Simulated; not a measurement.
**C₆H₁₉GeN₃O: one molecule under many settings**

Aim: run C₆H₁₉GeN₃O under a spread of inputs, and see what each costs and gives.

Program: an electronic-structure code, Gaussian basis. Level of theory: the settings change from run to run. These are calculated values, not measurements.

### Step 1. The geometry

An earlier PBE0-D4 in a triple-zeta def2 set relaxation fixed the geometry.

SMILES `C[N](C)[Ge]([OH])([N](C)C)[N](C)C`, 30 atoms, charge 0, spin multiplicity 1.

Atoms are counted from 1 here; the program's logs count them from 0.

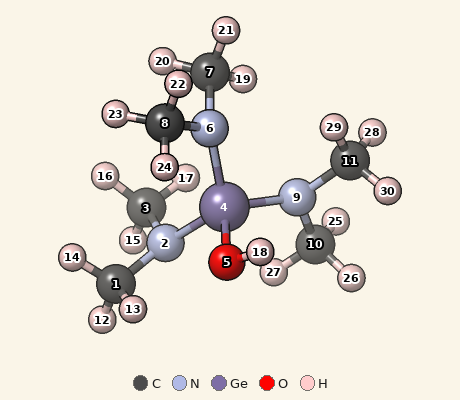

The structure; carbon dark grey, nitrogen light blue, germanium purple, oxygen red, hydrogen pink; atoms are numbered from 1 in the order of the file.

### Step 2. B97/6-31G

File in.yaml:

```yaml
crystal:
  periodic: [false, false, false]
  atoms:
    - {symbol: C, position_ang: [-1.139805, 1.652525, -2.170406]}
    - {symbol: N, position_ang: [-0.991075, 0.464807, -1.365838]}
    - {symbol: C, position_ang: [-0.871566, -0.746493, -2.138040]}
    - {symbol: Ge, position_ang: [-0.151894, 0.533171, 0.248560]}
    - {symbol: O, position_ang: [-0.418283, 2.223449, 0.747457]}
    - {symbol: N, position_ang: [1.653951, 0.247210, 0.360730]}
    - {symbol: C, position_ang: [2.175403, -1.076136, 0.119463]}
    - {symbol: C, position_ang: [2.554136, 1.291911, -0.063917]}
    - {symbol: N, position_ang: [-0.897555, -0.760198, 1.282641]}
    - {symbol: C, position_ang: [-2.305264, -1.054095, 1.185427]}
    - {symbol: C, position_ang: [-0.315443, -1.126404, 2.548411]}
    - {symbol: H, position_ang: [-2.054122, 1.585559, -2.774385]}
    - {symbol: H, position_ang: [-1.219561, 2.534236, -1.534949]}
    - {symbol: H, position_ang: [-0.299300, 1.804237, -2.866783]}
    - {symbol: H, position_ang: [-1.767374, -0.896221, -2.754791]}
    - {symbol: H, position_ang: [-0.004523, -0.740752, -2.818324]}
    - {symbol: H, position_ang: [-0.776828, -1.614016, -1.480048]}
    - {symbol: H, position_ang: [-0.120377, 2.379081, 1.646013]}
    - {symbol: H, position_ang: [1.448900, -1.835417, 0.414983]}
    - {symbol: H, position_ang: [2.431142, -1.246148, -0.938759]}
    - {symbol: H, position_ang: [3.090061, -1.240894, 0.704376]}
    - {symbol: H, position_ang: [3.488792, 1.248136, 0.510439]}
    - {symbol: H, position_ang: [2.823443, 1.214662, -1.129711]}
    - {symbol: H, position_ang: [2.105299, 2.273023, 0.098931]}
    - {symbol: H, position_ang: [-2.480900, -2.135413, 1.264072]}
    - {symbol: H, position_ang: [-2.888760, -0.568275, 1.982458]}
    - {symbol: H, position_ang: [-2.697191, -0.713921, 0.225928]}
    - {symbol: H, position_ang: [-0.372587, -2.212248, 2.704637]}
    - {symbol: H, position_ang: [0.735915, -0.836034, 2.584994]}
    - {symbol: H, position_ang: [-0.830233, -0.649945, 3.397629]}
basis:
  gaussian: {orbitals: 6-31G}
hamiltonian: {xc: {name: B97}}
output: {forces: true}
```

Run with:

```console
$ dft run in.yaml --threads 11 --pin off --events-out ev --progress --plain --max-ram 166912MiB --backend cpu
```

What it wrote, cut to the lines that bear on the results:

```text
Functional definition: B97
  name "B97"
  cite "Becke, J. Chem. Phys. 107, 8554 (1997) doi:10.1063/1.475007"
[...]
      + integral(e_c_pw_opposite_spin*poly(b97_u_opposite, cos0, cos1, cos2))
2097 factors; integrals over basis functions are off by at most 2.6e-4 eV
[...]
mean field -69548.09254060 eV, -2555.8452594768 hartree, gradient 1.5e-5 eV, S^2 0.000000; 0 other end points of the search recorded, 0 dependent functions left out
[...]
reference -69548.09256827 eV, -2555.8452604938 hartree; 58, 58 occupied and 99, 99 virtual orbitals, 2097 factors
Total energy: -69548.09256827 eV, -2555.8452604938 hartree
Atom 0 at    -1.139805     1.652525    -2.170406 Å, force    -0.281689     0.648155    -0.297528 eV/Å
Atom 1 at    -0.991075     0.464807    -1.365838 Å, force     0.245403     0.052686     0.394612 eV/Å
Atom 2 at    -0.871566    -0.746493    -2.138040 Å, force    -0.116742    -0.712150    -0.323907 eV/Å
Atom 3 at    -0.151894     0.533171     0.248560 Å, force    -0.239835    -0.728696    -0.253654 eV/Å
Atom 4 at    -0.418283     2.223449     0.747457 Å, force    -0.156472     0.530118    -0.273107 eV/Å
Atom 5 at     1.653951     0.247210     0.360730 Å, force    -0.415248     0.112461    -0.000567 eV/Å
Atom 6 at     2.175403    -1.076136     0.119463 Å, force     0.268944    -0.754065     0.097668 eV/Å
Atom 7 at     2.554136     1.291911    -0.063917 Å, force     0.502278     0.612270    -0.014500 eV/Å
[...]
Atom 14 at    -1.767374    -0.896221    -2.754791 Å, force    -0.117078    -0.034755    -0.094830 eV/Å
Atom 15 at    -0.004523    -0.740752    -2.818324 Å, force     0.147719    -0.001708    -0.130621 eV/Å
Atom 16 at    -0.776828    -1.614016    -1.480048 Å, force     0.005949    -0.130952     0.074614 eV/Å
Atom 17 at    -0.120377     2.379081     1.646013 Å, force     0.140920     0.529383     0.764720 eV/Å
Atom 18 at     1.448900    -1.835417     0.414983 Å, force    -0.078992    -0.110970     0.025823 eV/Å
Atom 19 at     2.431142    -1.246148    -0.938759 Å, force     0.047835    -0.023171    -0.181818 eV/Å
Atom 20 at     3.090061    -1.240894     0.704376 Å, force     0.129779    -0.042451     0.073065 eV/Å
Atom 21 at     3.488792     1.248136     0.510439 Å, force     0.136386     0.018088     0.070638 eV/Å
Atom 22 at     2.823443     1.214662    -1.129711 Å, force     0.043618    -0.006065    -0.178596 eV/Å
Atom 23 at     2.105299     2.273023     0.098931 Å, force    -0.045216     0.145771     0.022018 eV/Å
Atom 24 at    -2.480900    -2.135413     1.264072 Å, force    -0.041922    -0.155510     0.012762 eV/Å
Atom 25 at    -2.888760    -0.568275     1.982458 Å, force    -0.099991     0.074719     0.135475 eV/Å
Atom 26 at    -2.697191    -0.713921     0.225928 Å, force    -0.058421     0.053698    -0.116959 eV/Å
Atom 27 at    -0.372587    -2.212248     2.704637 Å, force    -0.001685    -0.153244     0.042680 eV/Å
Atom 28 at     0.735915    -0.836034     2.584994 Å, force     0.140172     0.032669     0.027539 eV/Å
Atom 29 at    -0.830233    -0.649945     3.397629 Å, force    -0.092912     0.071790     0.151206 eV/Å
Dipole moment:     0.225759    -0.232506     0.099666 e Å
```

Run time: 5 s. Hardware: 11 threads of AMD EPYC 7R13, shared host.

Largest force 0.941 eV/Å, dipole 1.63 D.

### Step 3. SVWN5/6-31G*

Options: atoms shaken by 0.08 Å, the search for lower states set to off.

File in.yaml:

```yaml
crystal:
  periodic: [false, false, false]
  atoms:
    - {symbol: C, position_ang: [-1.143168, 1.550420, -2.178187]}
    - {symbol: N, position_ang: [-0.902734, 0.400151, -1.276695]}
    - {symbol: C, position_ang: [-0.895023, -0.767209, -2.083419]}
    - {symbol: Ge, position_ang: [-0.090058, 0.582842, 0.204751]}
    - {symbol: O, position_ang: [-0.420812, 2.160998, 0.652672]}
    - {symbol: N, position_ang: [1.576790, 0.216654, 0.245608]}
    - {symbol: C, position_ang: [2.113843, -1.100664, 0.136160]}
    - {symbol: C, position_ang: [2.594005, 1.405505, 0.098129]}
    - {symbol: N, position_ang: [-0.787283, -0.840534, 1.226593]}
    - {symbol: C, position_ang: [-2.277598, -1.060961, 1.111397]}
    - {symbol: C, position_ang: [-0.303893, -1.104507, 2.537328]}
    - {symbol: H, position_ang: [-2.184617, 1.705922, -2.735905]}
    - {symbol: H, position_ang: [-1.163058, 2.699279, -1.726562]}
    - {symbol: H, position_ang: [-0.288076, 1.703542, -2.754547]}
    - {symbol: H, position_ang: [-1.749405, -0.905674, -2.766642]}
    - {symbol: H, position_ang: [-0.220974, -0.603258, -2.739215]}
    - {symbol: H, position_ang: [-0.827457, -1.519704, -1.526902]}
    - {symbol: H, position_ang: [-0.240644, 2.333645, 1.802317]}
    - {symbol: H, position_ang: [1.442779, -1.914204, 0.408265]}
    - {symbol: H, position_ang: [2.579717, -1.282768, -1.053394]}
    - {symbol: H, position_ang: [3.192805, -1.242480, 0.630802]}
    - {symbol: H, position_ang: [3.336743, 1.266770, 0.578829]}
    - {symbol: H, position_ang: [2.862750, 1.216638, -1.147858]}
    - {symbol: H, position_ang: [2.219649, 2.139640, 0.052524]}
    - {symbol: H, position_ang: [-2.432210, -2.113700, 1.277144]}
    - {symbol: H, position_ang: [-2.888369, -0.550782, 2.012987]}
    - {symbol: H, position_ang: [-2.683523, -0.921052, 0.204324]}
    - {symbol: H, position_ang: [-0.325934, -2.235523, 2.769759]}
    - {symbol: H, position_ang: [0.805779, -0.952367, 2.533688]}
    - {symbol: H, position_ang: [-0.914263, -0.625316, 3.336535]}
basis:
  gaussian: {orbitals: "6-31G*"}
hamiltonian: {xc: {name: SVWN5}}
scf: {lower_state_search: off}
output: {forces: true}
```

The command is unchanged.

What it wrote, cut to the lines that bear on the results:

```text
Functional definition: SVWN5
  name "SVWN5"
  cite "Dirac, Proc. Camb. Phil. Soc. 26, 376 (1930) doi:10.1017/S0305004100016108"
  cite "Slater, Phys. Rev. 81, 385 (1951) doi:10.1103/PhysRev.81.385"
  cite "Vosko, Wilk & Nusair, Can. J. Phys. 58, 1200 (1980) doi:10.1139/p80-159"
[...]
2884 factors; their error is unknown
[...]
mean field -69353.80373341 eV, -2548.7052775062 hartree, gradient 4.9e-6 eV, S^2 0.000000; 0 other end points of the search recorded, 0 dependent functions left out
[...]
reference -69353.80377178 eV, -2548.7052789162 hartree; 58, 58 occupied and 165, 165 virtual orbitals, 2884 factors
Total energy: -69353.80377178 eV, -2548.7052789162 hartree
Atom 0 at    -1.143168     1.550420    -2.178187 Å, force    -2.503182     3.157467     2.473836 eV/Å
Atom 1 at    -0.902734     0.400151    -1.276695 Å, force    -3.773100     2.401654    -3.755535 eV/Å
[...]
Atom 22 at     2.862750     1.216638    -1.147858 Å, force     0.182802     0.643730     2.918660 eV/Å
Atom 23 at     2.219649     2.139640     0.052524 Å, force    -9.896720    19.012923    -0.165836 eV/Å
Atom 24 at    -2.432210    -2.113700     1.277144 Å, force    -0.146148    -1.222265     0.463538 eV/Å
Atom 25 at    -2.888369    -0.550782     2.012987 Å, force     0.988959    -0.501977    -1.738517 eV/Å
Atom 26 at    -2.683523    -0.921052     0.204324 Å, force    -1.378824     1.509684    -3.892709 eV/Å
Atom 27 at    -0.325934    -2.235523     2.769759 Å, force    -0.413103     0.851998    -0.180875 eV/Å
Atom 28 at     0.805779    -0.952367     2.533688 Å, force    -0.463911     0.713681     0.426333 eV/Å
Atom 29 at    -0.914263    -0.625316     3.336535 Å, force     0.432042     0.279712     0.196208 eV/Å
Dipole moment:     0.207432     0.114128     0.122968 e Å
Checks for a lower state left out: stability, starts, cluster_reference, orbital_swaps, neighbouring_geometries, increment
```

Run time: 1.5 s. Hardware: 11 threads of AMD EPYC 7R13, shared host.

Largest force 23.169 eV/Å, dipole 1.28 D.

### Step 4. rPW86-PBE/def2-TZVPP

Set apart from the defaults: D3(BJ) with three-body dispersion, the search for lower states set to off.

File in.yaml:

```yaml
crystal:
  periodic: [false, false, false]
  atoms:
    - {symbol: C, position_ang: [-1.139805, 1.652525, -2.170406]}
    - {symbol: N, position_ang: [-0.991075, 0.464807, -1.365838]}
    - {symbol: C, position_ang: [-0.871566, -0.746493, -2.138040]}
    - {symbol: Ge, position_ang: [-0.151894, 0.533171, 0.248560]}
    - {symbol: O, position_ang: [-0.418283, 2.223449, 0.747457]}
    - {symbol: N, position_ang: [1.653951, 0.247210, 0.360730]}
    - {symbol: C, position_ang: [2.175403, -1.076136, 0.119463]}
    - {symbol: C, position_ang: [2.554136, 1.291911, -0.063917]}
    - {symbol: N, position_ang: [-0.897555, -0.760198, 1.282641]}
    - {symbol: C, position_ang: [-2.305264, -1.054095, 1.185427]}
    - {symbol: C, position_ang: [-0.315443, -1.126404, 2.548411]}
    - {symbol: H, position_ang: [-2.054122, 1.585559, -2.774385]}
    - {symbol: H, position_ang: [-1.219561, 2.534236, -1.534949]}
    - {symbol: H, position_ang: [-0.299300, 1.804237, -2.866783]}
    - {symbol: H, position_ang: [-1.767374, -0.896221, -2.754791]}
    - {symbol: H, position_ang: [-0.004523, -0.740752, -2.818324]}
    - {symbol: H, position_ang: [-0.776828, -1.614016, -1.480048]}
    - {symbol: H, position_ang: [-0.120377, 2.379081, 1.646013]}
    - {symbol: H, position_ang: [1.448900, -1.835417, 0.414983]}
    - {symbol: H, position_ang: [2.431142, -1.246148, -0.938759]}
    - {symbol: H, position_ang: [3.090061, -1.240894, 0.704376]}
    - {symbol: H, position_ang: [3.488792, 1.248136, 0.510439]}
    - {symbol: H, position_ang: [2.823443, 1.214662, -1.129711]}
    - {symbol: H, position_ang: [2.105299, 2.273023, 0.098931]}
    - {symbol: H, position_ang: [-2.480900, -2.135413, 1.264072]}
    - {symbol: H, position_ang: [-2.888760, -0.568275, 1.982458]}
    - {symbol: H, position_ang: [-2.697191, -0.713921, 0.225928]}
    - {symbol: H, position_ang: [-0.372587, -2.212248, 2.704637]}
    - {symbol: H, position_ang: [0.735915, -0.836034, 2.584994]}
    - {symbol: H, position_ang: [-0.830233, -0.649945, 3.397629]}
basis:
  gaussian: {orbitals: def2-TZVPP}
hamiltonian: {xc: {name: rPW86-PBE}, dispersion: d3bjatm}
scf: {lower_state_search: off}
```

Run with:

```console
$ dft run in.yaml --threads 11 --pin off --events-out ev --progress --plain --max-ram 166912MiB --backend cuda --devices 0, --max-vram 75GiB
```

What it wrote, cut to the lines that bear on the results:

```text
Functional definition: rPW86-PBE
  name "rPW86-PBE"
  cite "Murray, Lee & Langreth, J. Chem. Theory Comput. 5, 2754 (2009) doi:10.1021/ct900365q"
  cite "Perdew, Burke & Ernzerhof, Phys. Rev. Lett. 77, 3865 (1996) doi:10.1103/PhysRevLett.77.3865"
  parent pbe
[...]
3175 factors; their error is unknown
[...]
mean field -69623.62156786 eV, -2558.6209000331 hartree, gradient 3.4e-6 eV, S^2 0.000000; 0 other end points of the search recorded, 0 dependent functions left out
reference -69623.62173855 eV, -2558.6209063061 hartree; 58, 58 occupied and 566, 566 virtual orbitals, 3175 factors
Total energy: -69624.50032994 eV, -2558.6531939441 hartree
Checks for a lower state left out: stability, starts, cluster_reference, orbital_swaps, neighbouring_geometries, increment
```

Wall time 2.5 s (1 × H100 with 11 threads of AMD EPYC 7R13, shared host).

### Step 5. B2GP-PLYP/def2-mTZVPP

Set apart from the defaults: unrestricted orbitals, coordinates scaled by 0.92.

File in.yaml:

```yaml
crystal:
  periodic: [false, false, false]
  atoms:
    - {symbol: C, position_ang: [-1.048621, 1.520323, -1.996774]}
    - {symbol: N, position_ang: [-0.911789, 0.427623, -1.256571]}
    - {symbol: C, position_ang: [-0.801840, -0.686773, -1.966997]}
    - {symbol: Ge, position_ang: [-0.139742, 0.490517, 0.228675]}
    - {symbol: O, position_ang: [-0.384820, 2.045573, 0.687660]}
    - {symbol: N, position_ang: [1.521635, 0.227433, 0.331872]}
    - {symbol: C, position_ang: [2.001370, -0.990045, 0.109906]}
    - {symbol: C, position_ang: [2.349805, 1.188558, -0.058804]}
    - {symbol: N, position_ang: [-0.825751, -0.699382, 1.180029]}
    - {symbol: C, position_ang: [-2.120843, -0.969767, 1.090593]}
    - {symbol: C, position_ang: [-0.290208, -1.036291, 2.344539]}
    - {symbol: H, position_ang: [-1.889792, 1.458715, -2.552435]}
    - {symbol: H, position_ang: [-1.121996, 2.331497, -1.412153]}
    - {symbol: H, position_ang: [-0.275356, 1.659898, -2.637440]}
    - {symbol: H, position_ang: [-1.625984, -0.824523, -2.534408]}
    - {symbol: H, position_ang: [-0.004161, -0.681492, -2.592858]}
    - {symbol: H, position_ang: [-0.714682, -1.484894, -1.361644]}
    - {symbol: H, position_ang: [-0.110747, 2.188755, 1.514332]}
    - {symbol: H, position_ang: [1.332988, -1.688583, 0.381784]}
    - {symbol: H, position_ang: [2.236651, -1.146456, -0.863658]}
    - {symbol: H, position_ang: [2.842856, -1.141622, 0.648026]}
    - {symbol: H, position_ang: [3.209688, 1.148285, 0.469604]}
    - {symbol: H, position_ang: [2.597568, 1.117489, -1.039334]}
    - {symbol: H, position_ang: [1.936875, 2.091181, 0.091017]}
    - {symbol: H, position_ang: [-2.282428, -1.964580, 1.162946]}
    - {symbol: H, position_ang: [-2.657660, -0.522813, 1.823861]}
    - {symbol: H, position_ang: [-2.481416, -0.656807, 0.207854]}
    - {symbol: H, position_ang: [-0.342780, -2.035268, 2.488266]}
    - {symbol: H, position_ang: [0.677042, -0.769151, 2.378195]}
    - {symbol: H, position_ang: [-0.763814, -0.597950, 3.125819]}
basis:
  gaussian: {orbitals: def2-mTZVPP}
magnetization: {spin_polarized: true, initial_magnetization: 0}
hamiltonian: {xc: {name: B2GP-PLYP}}
```

Launched as before.

What it wrote, cut to the lines that bear on the results:

```text
Functional definition: B2GP-PLYP
  name "B2GP-PLYP"
  cite "Karton, Tarnopolsky, Lamère, Schatz & Martin, J. Phys. Chem. A 112, 12868 (2008) doi:10.1021/jp801805p"
  cite "Becke, Phys. Rev. A 38, 3098 (1988) doi:10.1103/PhysRevA.38.3098"
  cite "Lee, Yang & Parr, Phys. Rev. B 37, 785 (1988) doi:10.1103/PhysRevB.37.785"
[...]
3134 factors; integrals over basis functions are off by at most 1.2e-3 eV
[...]
mean field -69514.55773604 eV, -2554.6128781399 hartree, gradient 7.8e-6 eV, S^2 0.000000; 0 other end points of the search recorded, 0 dependent functions left out
19 core orbitals not correlated: weight in the atoms' cores, before any rotation towards them, 1.000 or more for the frozen orbitals, at most 0.000 for the correlated occupied ones
reference -69514.55790412 eV, -2554.6128843166 hartree; 39, 39 occupied and 283, 283 virtual orbitals, 3134 factors
second order -59.31595722 eV of doubles, -0.00000000 eV of singles
Total energy: -69535.91164872 eV, -2555.3976199565 hartree
```

Wall time 2.9 s (1 × H100 with 11 threads of AMD EPYC 7R13, shared host).

⟨S²⟩ 0.000.

### Step 6. RPBE/def2-TZVPP

Set apart from the defaults: charge +1, multiplicity 2, restricted open-shell orbitals, finite nuclei, high accuracy, the search for lower states set to light.

File in.yaml:

```yaml
crystal:
  periodic: [false, false, false]
  atoms:
    - {symbol: C, position_ang: [-1.139805, 1.652525, -2.170406]}
    - {symbol: N, position_ang: [-0.991075, 0.464807, -1.365838]}
    - {symbol: C, position_ang: [-0.871566, -0.746493, -2.138040]}
    - {symbol: Ge, position_ang: [-0.151894, 0.533171, 0.248560]}
    - {symbol: O, position_ang: [-0.418283, 2.223449, 0.747457]}
    - {symbol: N, position_ang: [1.653951, 0.247210, 0.360730]}
    - {symbol: C, position_ang: [2.175403, -1.076136, 0.119463]}
    - {symbol: C, position_ang: [2.554136, 1.291911, -0.063917]}
    - {symbol: N, position_ang: [-0.897555, -0.760198, 1.282641]}
    - {symbol: C, position_ang: [-2.305264, -1.054095, 1.185427]}
    - {symbol: C, position_ang: [-0.315443, -1.126404, 2.548411]}
    - {symbol: H, position_ang: [-2.054122, 1.585559, -2.774385]}
    - {symbol: H, position_ang: [-1.219561, 2.534236, -1.534949]}
    - {symbol: H, position_ang: [-0.299300, 1.804237, -2.866783]}
    - {symbol: H, position_ang: [-1.767374, -0.896221, -2.754791]}
    - {symbol: H, position_ang: [-0.004523, -0.740752, -2.818324]}
    - {symbol: H, position_ang: [-0.776828, -1.614016, -1.480048]}
    - {symbol: H, position_ang: [-0.120377, 2.379081, 1.646013]}
    - {symbol: H, position_ang: [1.448900, -1.835417, 0.414983]}
    - {symbol: H, position_ang: [2.431142, -1.246148, -0.938759]}
    - {symbol: H, position_ang: [3.090061, -1.240894, 0.704376]}
    - {symbol: H, position_ang: [3.488792, 1.248136, 0.510439]}
    - {symbol: H, position_ang: [2.823443, 1.214662, -1.129711]}
    - {symbol: H, position_ang: [2.105299, 2.273023, 0.098931]}
    - {symbol: H, position_ang: [-2.480900, -2.135413, 1.264072]}
    - {symbol: H, position_ang: [-2.888760, -0.568275, 1.982458]}
    - {symbol: H, position_ang: [-2.697191, -0.713921, 0.225928]}
    - {symbol: H, position_ang: [-0.372587, -2.212248, 2.704637]}
    - {symbol: H, position_ang: [0.735915, -0.836034, 2.584994]}
    - {symbol: H, position_ang: [-0.830233, -0.649945, 3.397629]}
basis:
  gaussian: {orbitals: def2-TZVPP, nuclear_model: gaussian}
total_charge: 1
magnetization: {spin_polarized: false, initial_magnetization: 1}
hamiltonian: {xc: {name: RPBE}}
accuracy: high
scf: {lower_state_search: light}
```

The command is unchanged.

What it wrote, cut to the lines that bear on the results:

```text
Functional definition: RPBE
  name "RPBE"
  cite "Hammer, Hansen & Nørskov, Phys. Rev. B 59, 7413 (1999) doi:10.1103/PhysRevB.59.7413"
  cite "Perdew, Burke & Ernzerhof, Phys. Rev. Lett. 77, 3865 (1996) doi:10.1103/PhysRevLett.77.3865"
[...]
11525 factors; integrals over basis functions are off by at most 3.8e-7 eV
[...]
mean field -69563.39712124 eV, -2556.4076924415 hartree, gradient 2.6e-8 eV, S^2 0.750000; 7 other end points of the search recorded, 0 dependent functions left out
reference -69563.39712722 eV, -2556.4076926614 hartree; 58, 57 occupied and 566, 567 virtual orbitals, 11525 factors
Total energy: -69563.39712722 eV, -2556.4076926614 hartree
```

Run time: 20 s. Hardware: 1 × H100 with 11 threads of AMD EPYC 7R13, shared host; peak host memory 3.2 GiB.

[end of part 1 of 2]
